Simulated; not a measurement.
A series of runs on SnO2 (Cassiterite).

```cif
data_structure
_symmetry_space_group_name_H-M 'P 1'
_symmetry_Int_Tables_number 1
_cell_length_a 4.7380
_cell_length_b 4.7380
_cell_length_c 3.1865
_cell_angle_alpha 90.000
_cell_angle_beta 90.000
_cell_angle_gamma 90.000
_cell_volume 71.53
loop_
_atom_site_label
_atom_site_type_symbol
_atom_site_fract_x
_atom_site_fract_y
_atom_site_fract_z
_atom_site_occupancy
Sn1 Sn 0.00000 0.00000 0.00000 1
Sn2 Sn 0.50000 0.50000 0.50000 1
O3 O 0.30710 0.30710 0.00000 1
O4 O 0.19290 0.80710 0.50000 1
O5 O 0.69290 0.69290 0.00000 1
O6 O 0.80710 0.19290 0.50000 1
```

The cell and positions come from the Crystallography Open Database and are kept as given unless a step says otherwise. PAW set soft_2, made with PBE.

Gaps on one mesh (4×4×4 mesh, 298 empty bands, screening to 150 eV) as the start is changed. Program: an electronic-structure code.

```csv
run,exact-exchange fraction,start gap (eV),G0W0 gap (eV)
PBE,0,1.281,2.783
PBE with 5 % exact exchange,0.05,1.757,3.032
PBE with 15 % exact exchange,0.15,2.742,3.485
PBE with 35 % exact exchange,0.35,4.816,4.284
PBE with 40 % exact exchange,0.4,5.352,4.467
```

Question: Fit the last column against the exact-exchange fraction by a straight line and predict the withheld run, PBE with 30 % exact exchange (exact-exchange fraction = 0.3). How good is the prediction?

Least squares: the means are x = 0.19 and y = 3.610 eV; Σ(x − x̄)(y − ȳ) = 0.5307 and Σ(x − x̄)² = 0.127, so the slope is 4.179.

G0W0: 2.816 +4.1786 x eV, with an r.m.s. residual of 0.026 eV. It predicts 4.070 eV; the run gave 4.095 eV, a miss of +0.025 eV, 1 % of the range of the series. The prediction is good.

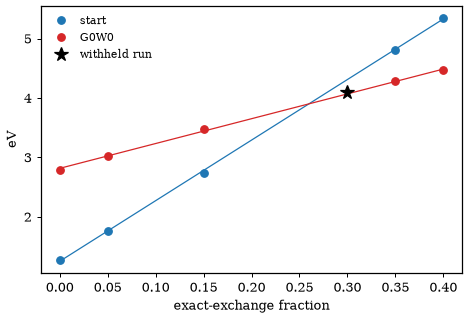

The fit and the withheld run.

The start's gap rises by 10.20 eV per unit and the G0W0 gap by 4.18 eV, 41 % of it: G0W0 removes part of the dependence on its start, not all.

Limits: not at the basis limit; no spin-orbit coupling; coarse k mesh.

Wall times in the study that this comes from, which may hold more runs than are used here (G0W0, SnO2, 6 atoms, k-mesh 4×4×4, cutoff 420 eV, 298 empty bands, screening cutoff 150 eV, contour deformation), all on 1 × NVIDIA H100 80GB HBM3 (shared by up to 6 runs) with 2 threads of AMD EPYC 7R13 (Zen 3), shared host:

| level | runs | wall time |
| --- | --- | --- |
| PBE | 1 | 11 s |
| PBEh | 5 | 32 to 53 s each |

[Paths, hosts, dates, memory and timing lines, banners, echoed tables and standing remarks are left out of the program output.]

[Logs are printed without paths, hosts, clocks, repeated set-up lines and the standing remarks that a program may print on its own settings, such as how far it seeks lower states.]

[Runs of the session that timed out or met a known fault of the program may be left out.]

[Cells called generated may have been cut or substituted from an entry of the Crystallography Open Database or the Materials Project.]

[Hosts, paths, dates, database ids (printed as entryN), source tags and the programs' standing remarks are cut or masked in the printed files.]
